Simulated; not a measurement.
**Cl3HNV: a spread of methods and bases**

Aim: run Cl3HNV under a spread of inputs, and see what each costs and gives.

Computed with an electronic-structure code, Gaussian basis. Level: the settings change from run to run.

### 1 The relaxed structure

An earlier PBE0-D4 in a triple-zeta def2 set relaxation fixed the geometry.

SMILES `[NH]=[V]([Cl])([Cl])[Cl]`, 6 atoms, charge 0, spin multiplicity 1.

Atoms are counted from 1 here; the program's logs count them from 0.

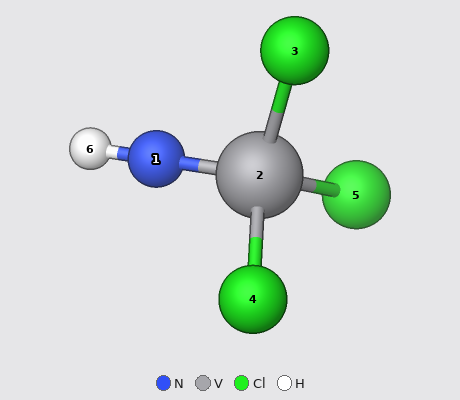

The geometry (nitrogen blue, vanadium grey, chlorine green, hydrogen white); atoms are numbered from 1 in the order of the file.

### 2 wB97X-V/aug-pcseg-2

Set apart from the defaults: high accuracy.

File in.yaml:

```yaml
crystal:
  periodic: [false, false, false]
  atoms:
    - {symbol: N, position_ang: [-0.555938, 0.462525, 0.953433]}
    - {symbol: V, position_ang: [0.182383, -0.158035, -0.306642]}
    - {symbol: Cl, position_ang: [1.793295, -1.362367, 0.421330]}
    - {symbol: Cl, position_ang: [-1.249586, -1.333732, -1.375528]}
    - {symbol: Cl, position_ang: [0.899887, 1.468509, -1.496119]}
    - {symbol: H, position_ang: [-1.027841, 0.859101, 1.757426]}
basis:
  gaussian: {orbitals: aug-pcseg-2}
hamiltonian: {xc: {name: wB97X-V}}
accuracy: high
output: {forces: true}
```

Command:

```sh
> dft run in.yaml --threads 2 --pin off --events-out ev --progress --plain --max-ram 32768MiB --backend cpu
```

What it wrote:

```text
Functional definition: wB97X-V
  name "wB97X-V"
  cite "Mardirossian & Head-Gordon, Phys. Chem. Chem. Phys. 16, 9904 (2014) doi:10.1039/C3CP54374A"
  cite "Becke, J. Chem. Phys. 107, 8554 (1997) doi:10.1063/1.475007"
  cite "Vydrov & Van Voorhis, J. Chem. Phys. 133, 244103 (2010) doi:10.1063/1.3521275"
  parameter omega = 0.3/bohr
  parameter cx = 0.167
  parameter cx1 = 0.603
  parameter cx2 = 1.194
  parameter css0 = 0.556
  parameter css1 = -0.257
  parameter cos0 = 1.219
  parameter cos1 = -1.850
  parameter b = 6.0
  parameter c = 0.01
  exchange = spin_sum(e_x_unif_sr(omega)*poly(b97_u_x, 1 - cx, cx1, cx2)) + cx*exact_x_sr(omega) + exact_x_lr(omega)
  correlation = spin_sum(e_c_pw_same_spin*poly(b97_u_same, css0, css1))
      + integral(e_c_pw_opposite_spin*poly(b97_u_opposite, cos0, cos1)) + vv10(b, c)
4713 factors; integrals over basis functions are off by at most 4.2e-9 eV
813 factors; integrals over basis functions are off by at most 1.6e-9 eV
mean field evaluation 1: about -64747.3927 eV, gradient 8.0e1 eV
mean field evaluation 2: about -64571.4407 eV, gradient 3.8e2 eV
mean field evaluation 4: about -64758.5294 eV, gradient 1.8e1 eV
mean field evaluation 8: about -64759.1359 eV, gradient 1.4e0 eV
mean field evaluation 16: about -64759.1397 eV, gradient 1.2e-3 eV
mean field evaluation 32: about -64759.1397 eV, gradient 5.3e-8 eV
mean field -64759.13970849 eV, -2379.8544889655 hartree, gradient 5.3e-8 eV, S^2 0.000000; 0 other end points of the search recorded, 0 dependent functions left out
the calculation of the forces begins
reference -64759.13970815 eV, -2379.8544889530 hartree; 41, 41 occupied and 259, 259 virtual orbitals, 4713 factors
Total energy: -64759.13970815 eV, -2379.8544889530 hartree
Atom 0 at    -0.555938     0.462525     0.953433 Å, force     0.167722    -0.141020    -0.287391 eV/Å
Atom 1 at     0.182383    -0.158035    -0.306642 Å, force    -0.174693     0.146843     0.298452 eV/Å
Atom 2 at     1.793295    -1.362367     0.421330 Å, force     0.070781    -0.052413     0.043688 eV/Å
Atom 3 at    -1.249586    -1.333732    -1.375528 Å, force    -0.073222    -0.051208    -0.041295 eV/Å
Atom 4 at     0.899887     1.468509    -1.496119 Å, force     0.028648     0.081599    -0.047011 eV/Å
Atom 5 at    -1.027841     0.859101     1.757426 Å, force    -0.019234     0.016198     0.033556 eV/Å
Dipole moment:    -0.251967     0.211758     0.429549 e Å
```

Wall time 3.1 min (2 threads, shared host); peak memory 3.8 GiB.

Largest force 0.376 eV/Å, dipole 2.60 D.

### 3 PBEsol/def2-SVPD

Options: multiplicity 3, D4 dispersion.

Edit in.yaml of step 2 so:

```diff
@@ -10,5 +10,5 @@
 basis:
-  gaussian: {orbitals: aug-pcseg-2}
-hamiltonian: {xc: {name: wB97X-V}}
-accuracy: high
+  gaussian: {orbitals: def2-SVPD}
+magnetization: {spin_polarized: true, initial_magnetization: 2}
+hamiltonian: {xc: {name: PBEsol}, dispersion: d4}
 output: {forces: true}
```

Launched as before.

What it wrote:

```text
Functional definition: PBEsol
  name "PBEsol"
  cite "Perdew et al., Phys. Rev. Lett. 100, 136406 (2008) doi:10.1103/PhysRevLett.100.136406"
  cite "Perdew, Burke & Ernzerhof, Phys. Rev. Lett. 77, 3865 (1996) doi:10.1103/PhysRevLett.77.3865"
  parent pbesol
  exchange = pbesol_x
  correlation = pbesol_c
1468 factors; their error is unknown
mean field evaluation 1: about -64621.4936 eV, gradient 5.9e1 eV
mean field evaluation 2: about -64332.7396 eV, gradient 1.7e2 eV
mean field evaluation 4: about -64627.6294 eV, gradient 4.2e1 eV
mean field evaluation 8: about -64632.6135 eV, gradient 3.5e1 eV
mean field evaluation 16: about -64637.5830 eV, gradient 1.3e-3 eV
mean field evaluation 32: about -64621.4936 eV, gradient 5.9e1 eV
mean field evaluation 64: about -64637.3473 eV, gradient 4.5e0 eV
mean field evaluation 96: about -64637.5755 eV, gradient 1.1e0 eV
mean field evaluation 128: about -64637.5831 eV, gradient 2.6e-6 eV
mean field evaluation 160: about -64635.3478 eV, gradient 1.1e1 eV
mean field evaluation 192: about -64637.3723 eV, gradient 4.3e0 eV
mean field evaluation 224: about -64637.5390 eV, gradient 2.3e0 eV
mean field evaluation 256: about -64637.5825 eV, gradient 4.4e-2 eV
mean field evaluation 288: about -64637.5713 eV, gradient 5.1e-1 eV
mean field -64637.58313626 eV, -2375.3873673302 hartree, gradient 6.5e-9 eV, S^2 2.003758; 16 other end points of the search recorded, 0 dependent functions left out
the calculation of the forces begins
reference -64637.58319240 eV, -2375.3873693931 hartree; 42, 40 occupied and 101, 103 virtual orbitals, 1468 factors
WARN: the results are in doubt because the forces break the atoms' symmetry
Total energy: -64637.66165295 eV, -2375.3902527653 hartree
Atom 0 at    -0.555938     0.462525     0.953433 Å, force    -2.113175     1.318105     2.918881 eV/Å
Atom 1 at     0.182383    -0.158035    -0.306642 Å, force     2.392279    -1.090721    -2.681950 eV/Å
Atom 2 at     1.793295    -1.362367     0.421330 Å, force     0.697701    -0.700891     0.257639 eV/Å
Atom 3 at    -1.249586    -1.333732    -1.375528 Å, force    -0.823750    -0.508285    -0.376338 eV/Å
Atom 4 at     0.899887     1.468509    -1.496119 Å, force     0.250290     0.713957    -0.698519 eV/Å
Atom 5 at    -1.027841     0.859101     1.757426 Å, force    -0.403344     0.267835     0.580286 eV/Å
Dipole moment:    -0.318013     0.161378     0.387021 e Å
In doubt: the forces break the atoms' symmetry
```

It took 4.1 min on 2 threads, shared host; peak memory 0.52 GiB.

Largest force 3.837 eV/Å, dipole 2.53 D, ⟨S²⟩ 2.004. The log holds a warning on this run.

### 4 wB97X/def2-mTZVP

Set apart from the defaults: atoms shaken by 0.08 Å, the search for lower states set to full.

File in.yaml:

```yaml
crystal:
  periodic: [false, false, false]
  atoms:
    - {symbol: N, position_ang: [-0.553651, 0.376470, 0.996216]}
    - {symbol: V, position_ang: [0.157395, -0.251335, -0.282028]}
    - {symbol: Cl, position_ang: [1.769648, -1.423192, 0.492170]}
    - {symbol: Cl, position_ang: [-1.192408, -1.366350, -1.267748]}
    - {symbol: Cl, position_ang: [0.874397, 1.505441, -1.546513]}
    - {symbol: H, position_ang: [-0.991922, 0.881241, 1.923330]}
basis:
  gaussian: {orbitals: def2-mTZVP}
hamiltonian: {xc: {name: wB97X}}
scf: {lower_state_search: full}
output: {forces: true}
```

Same command.

What it wrote:

```text
Functional definition: wB97X
  name "wB97X"
  cite "Chai & Head-Gordon, J. Chem. Phys. 128, 084106 (2008) doi:10.1063/1.2834918"
  cite "Becke, J. Chem. Phys. 107, 8554 (1997) doi:10.1063/1.475007"
  parameter omega = 0.3/bohr
  parameter cx = 0.157706
  parameter cx1 = 0.726479
  parameter cx2 = 1.04760
  parameter cx3 = -5.70635
  parameter cx4 = 13.2794
  parameter css1 = -4.33879
  parameter css2 = 18.2308
  parameter css3 = -31.7430
  parameter css4 = 17.2901
  parameter cos1 = 2.37031
  parameter cos2 = -11.3995
  parameter cos3 = 6.58405
  parameter cos4 = -3.78132
  # The coefficients of nought are those of the uniform gas.
  exchange = spin_sum(e_x_unif_sr(omega)*poly(b97_u_x, 1 - cx, cx1, cx2, cx3, cx4)) + cx*exact_x_sr(omega)
      + exact_x_lr(omega)
  correlation = spin_sum(e_c_pw_same_spin*poly(b97_u_same, 1, css1, css2, css3, css4))
      + integral(e_c_pw_opposite_spin*poly(b97_u_opposite, 1, cos1, cos2, cos3, cos4))
1096 factors; integrals over basis functions are off by at most 9.2e-4 eV
269 factors; integrals over basis functions are off by at most 4.8e-6 eV
mean field evaluation 1: about -64752.3653 eV, gradient 8.5e1 eV
mean field evaluation 2: about -64752.4248 eV, gradient 8.5e1 eV
mean field evaluation 4: about -64755.4370 eV, gradient 8.2e1 eV
mean field evaluation 8: about -64765.5506 eV, gradient 2.7e-1 eV
mean field evaluation 16: about -64765.5535 eV, gradient 1.8e-3 eV
mean field evaluation 32: about -64713.7609 eV, gradient 1.3e2 eV
mean field evaluation 64: about -64765.5513 eV, gradient 3.3e-1 eV
mean field evaluation 96: about -64765.5535 eV, gradient 6.2e-3 eV
mean field -64765.55352826 eV, -2380.0901924948 hartree, gradient 4.8e-5 eV, S^2 0.000000; 2 other end points of the search recorded, 0 dependent functions left out
the calculation of the forces begins
reference -64765.55349312 eV, -2380.0901912032 hartree; 41, 41 occupied and 80, 80 virtual orbitals, 1096 factors
Total energy: -64765.55349312 eV, -2380.0901912032 hartree
Atom 0 at    -0.553651     0.376470     0.996216 Å, force    -1.319564     1.681379     2.733039 eV/Å
Atom 1 at     0.157395    -0.251335    -0.282028 Å, force     2.167620     3.207847     1.215213 eV/Å
Atom 2 at     1.769648    -1.423192     0.492170 Å, force     0.240222    -0.191252    -0.018869 eV/Å
Atom 3 at    -1.192408    -1.366350    -1.267748 Å, force    -2.098320    -1.775113    -1.570245 eV/Å
Atom 4 at     0.874397     1.505441    -1.546513 Å, force    -0.447237    -1.155723     0.798245 eV/Å
Atom 5 at    -0.991922     0.881241     1.923330 Å, force     1.457279    -1.767139    -3.157384 eV/Å
Dipole moment:    -0.437904     0.016780     0.524078 e Å
```

It took 39 s on 2 threads, shared host; peak memory 0.56 GiB.

Largest force 4.058 eV/Å, dipole 3.28 D.

### 5 B3LYP5/def2-mTZVPP

Set apart from the defaults: a point charge of -1.00 e beside it.

File in.yaml:

```yaml
crystal:
  periodic: [false, false, false]
  atoms:
    - {symbol: N, position_ang: [-0.555938, 0.462525, 0.953433]}
    - {symbol: V, position_ang: [0.182383, -0.158035, -0.306642]}
    - {symbol: Cl, position_ang: [1.793295, -1.362367, 0.421330]}
    - {symbol: Cl, position_ang: [-1.249586, -1.333732, -1.375528]}
    - {symbol: Cl, position_ang: [0.899887, 1.468509, -1.496119]}
    - {symbol: H, position_ang: [-1.027841, 0.859101, 1.757426]}
basis:
  gaussian: {orbitals: def2-mTZVPP, point_charges: [{charge: -1.00, position_ang: [5.282, 0.335, 0.293]}]}
hamiltonian: {xc: {name: B3LYP5}}
output: {forces: true}
```

The command is unchanged.

What it wrote:

```text
Functional definition: B3LYP5
  name "B3LYP5"
  cite "Stephens, Devlin, Chabalowski & Frisch, J. Phys. Chem. 98, 11623 (1994) doi:10.1021/j100096a001"
  cite "Becke, Phys. Rev. A 38, 3098 (1988) doi:10.1103/PhysRevA.38.3098"
  cite "Lee, Yang & Parr, Phys. Rev. B 37, 785 (1988) doi:10.1103/PhysRevB.37.785"
  cite "Vosko, Wilk & Nusair, Can. J. Phys. 58, 1200 (1980) doi:10.1139/p80-159"
  parameter a0 = 0.2
  parameter ax = 0.72
  parameter ac = 0.81
  exchange = (1 - a0 - ax)*slater_x + ax*b88_x + a0*exact_x
  correlation = (1 - ac)*vwn5_c + ac*lyp_c
1339 factors; integrals over basis functions are off by at most 3.0e-4 eV
mean field evaluation 1: about -64748.7563 eV, gradient 8.1e1 eV
mean field evaluation 2: about -64553.6324 eV, gradient 3.5e2 eV
mean field evaluation 4: about -64755.5312 eV, gradient 5.3e1 eV
mean field evaluation 8: about -64760.7678 eV, gradient 9.7e-1 eV
mean field evaluation 16: about -64760.8096 eV, gradient 7.8e-4 eV
mean field -64760.80955943 eV, -2379.9158548558 hartree, gradient 2.6e-5 eV, S^2 0.000000; 0 other end points of the search recorded, 0 dependent functions left out
the calculation of the forces begins
reference -64760.80983552 eV, -2379.9158650020 hartree; 41, 41 occupied and 102, 102 virtual orbitals, 1339 factors
Total energy: -64760.80983552 eV, -2379.9158650020 hartree
Atom 0 at    -0.555938     0.462525     0.953433 Å, force    -0.817977     0.553596     1.118060 eV/Å
Atom 1 at     0.182383    -0.158035    -0.306642 Å, force     1.258773    -0.383313    -0.376039 eV/Å
Atom 2 at     1.793295    -1.362367     0.421330 Å, force     0.082682    -0.019449    -0.004654 eV/Å
Atom 3 at    -1.249586    -1.333732    -1.375528 Å, force    -0.650729    -0.520528    -0.482318 eV/Å
Atom 4 at     0.899887     1.468509    -1.496119 Å, force     0.130054     0.381859    -0.316804 eV/Å
Atom 5 at    -1.027841     0.859101     1.757426 Å, force     0.069270     0.017897     0.043615 eV/Å
Dipole moment:     0.203078     0.195721     0.470007 e Å
```

Run time: 13 s. Hardware: 2 threads, shared host; peak memory 0.44 GiB.

Largest force 1.492 eV/Å, dipole 2.63 D.

(Part 1 of 2 ends here.)
